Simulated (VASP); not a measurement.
# Atomic motion in the optical modes of GaAs

GaAs in the cubic space group F4̄3m. The arrows show how the atoms move in one of the vibrations at the zone centre; half a period later all arrows turn round. Modes computed with r²SCAN+rVV10 in VASP (6 × 6 × 6 k-points), at the computed lattice constants.

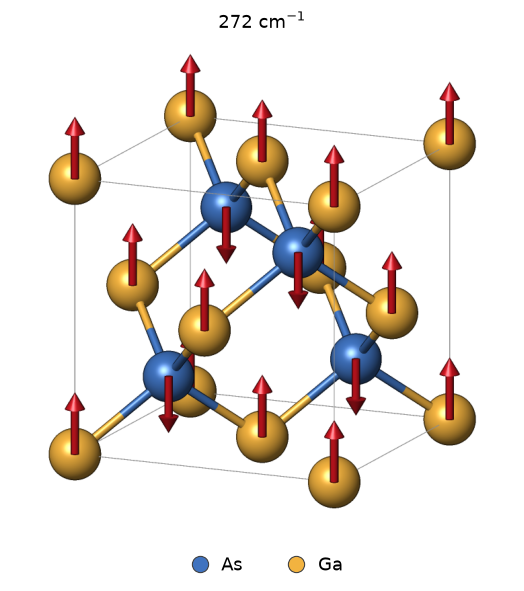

The mode at 272 cm⁻¹ is threefold, so the motion can also point elsewhere; in it the Ga and As atoms move against each other, Ga 1.1 times as far as As, the inverse of their mass ratio. For polar vibrations these are the transverse frequencies; the longitudinal partner, which the crystal's own electric field lifts, lies higher.

Run time: 4.4 min on 2 MPI ranks of Intel Xeon 6975P-C (Granite Rapids), shared host (VASP, finite displacements, r2SCAN+rVV10, GaAs, 2 atoms, k-mesh 6×6×6, cutoff 450 eV).
